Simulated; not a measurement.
# Foreign atoms in SiC: formation energies and levels

Foreign atoms in SiC (P6₃mc): Sb on a Si site (Sb_Si); Al on a Si site (Al_Si); Li on a Si site (Li_Si); Hf on a Si site (Hf_Si); Ni on a Si site (Ni_Si); Bi on a Si site (Bi_Si). All were run with r²SCAN. Each line is the lowest formation energy of one defect, its slope the charge, its dots the transition levels. Chemical potentials are those of the pure elements.

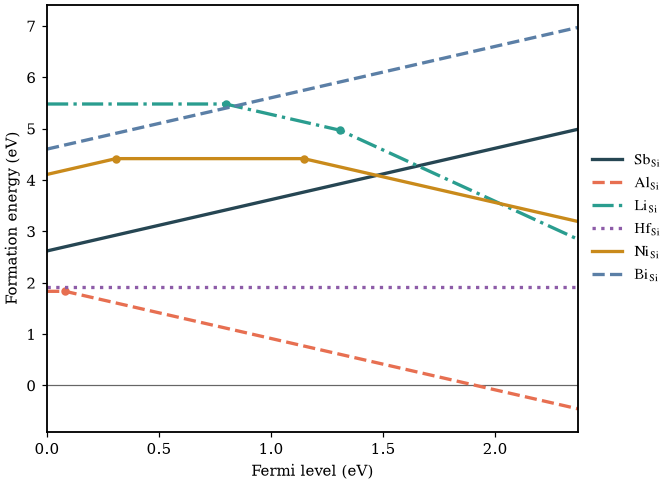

Sb_Si and Bi_Si are donors for every position of the Fermi level in the gap. Al_Si and Li_Si are acceptors with their level in the gap; Al_Si has the shallowest, 0.08 eV above the valence edge. Ni_Si can act either way, depending on the Fermi level.

| defect | charge states | transition levels above the valence edge (eV) |
| --- | --- | --- |
| Sb_Si | +1 to 0 | none, +1 throughout |
| Al_Si | 0 to −1 | 0/−1 at 0.08 |
| Li_Si | +1 to −2 | 0/−1 at 0.80 and −1/−2 at 1.31 |
| Hf_Si | 0 to −1 | none, 0 throughout |
| Ni_Si | +1 to −1 | +1/0 at 0.31 and 0/−1 at 1.15 |
| Bi_Si | +1 to 0 | none, +1 throughout |

Charged states carry finite-size corrections of up to 0.89 eV. Levels within about 0.2 eV of a band edge can't be told from shallow ones in a cell of 108 atoms. The gap is 2.37 eV in r²SCAN, as a rule still less than the measured one. Compounds of the foreign elements can set lower chemical potentials, which raises each defect's energy by an amount of its own and leaves its levels alone; so compare slopes and levels rather than heights.

Values given without a source come from calculations.

Measured cost of this study's runs, whether or not they are used above, on shared hosts:

| run | level | formula | atoms | charge | k-mesh | cutoff | hardware | runs | wall time |
| --- | --- | --- | --- | --- | --- | --- | --- | --- | --- |
| relaxation of atoms | r2SCAN | various | 108 | -1 to +1 | 1×1×1 | 500 eV | 4 threads of Arm Neoverse V1 | 9 | 2.9 to 5.1 min each |
| relaxation of atoms | r2SCAN, spin-polarised | various | 108 | -2 to +1 | 1×1×1 | 500 eV | 4 threads of Arm Neoverse V1 | 13 | 7.6 to 12 min each |
| relaxation of atoms and bands | r2SCAN | SiC | 12 | 0 | 3×3×1 | 500 eV | 4 threads of Arm Neoverse V1 | 5 | 65 to 78 s each |
| SCF, from a saved state | r2SCAN | various | 108 | -1 to +1 | 2×2×2 | 500 eV | 4 threads of Arm Neoverse V1 | 11 | 3.5 to 4.5 min each |
| SCF, from a saved state | r2SCAN, spin-polarised | various | 108 | 0 | 2×2×2 | 500 eV | 4 threads of Arm Neoverse V1 | 14 | 7.9 to 45 min each |
| SCF and fields at the nuclei, from a saved state | r2SCAN, spin-polarised | various | 108 | -2 to +1 | 2×2×2 | 500 eV | 4 threads of Arm Neoverse V1 | 13 | 8.2 to 13 min each |
| SCF and bands | r2SCAN | SiC | 12 | 0 | 6×6×2 | 500 eV | 4 threads of Arm Neoverse V1 | 5 | 66 to 73 s each |
| place-levels (post-processing) | r2SCAN | various | 108 | 0 | – | – | 4 threads of Arm Neoverse V1 | 5 | 0.52 to 1.1 s each |
| relaxation of atoms | r2SCAN, spin-polarised | Si53NiC54 | 108 | -1 to +1 | 1×1×1 | 500 eV | 4 threads of Intel Xeon 6975P-C (Granite Rapids) | 3 | 5.7 to 7.7 min each |
| relaxation of atoms | r2SCAN | Si53NiC54 | 108 | 0 | 1×1×1 | 500 eV | 4 threads of Intel Xeon 6975P-C (Granite Rapids) | 1 | 3 min |
| relaxation of atoms and bands | r2SCAN | SiC | 12 | 0 | 3×3×1 | 500 eV | 4 threads of Intel Xeon 6975P-C (Granite Rapids) | 1 | 46 s |
| SCF and fields at the nuclei, from a saved state | r2SCAN, spin-polarised | Si53NiC54 | 108 | -1 to +1 | 2×2×2 | 500 eV | 4 threads of Intel Xeon 6975P-C (Granite Rapids) | 3 | 6.1 to 8.7 min each |
| SCF, from a saved state | r2SCAN | Si53NiC54 | 108 | 0 | 2×2×2 | 500 eV | 4 threads of Intel Xeon 6975P-C (Granite Rapids) | 3 | 1.9 to 2.9 min each |
| SCF and bands | r2SCAN | SiC | 12 | 0 | 6×6×2 | 500 eV | 4 threads of Intel Xeon 6975P-C (Granite Rapids) | 1 | 46 s |
| place-levels (post-processing) | r2SCAN | Si53NiC54 | 108 | 0 | – | – | 4 threads of Intel Xeon 6975P-C (Granite Rapids) | 1 | 0.55 s |

Each time is that of one step. Some steps read the files of earlier runs, which need not all be listed here.
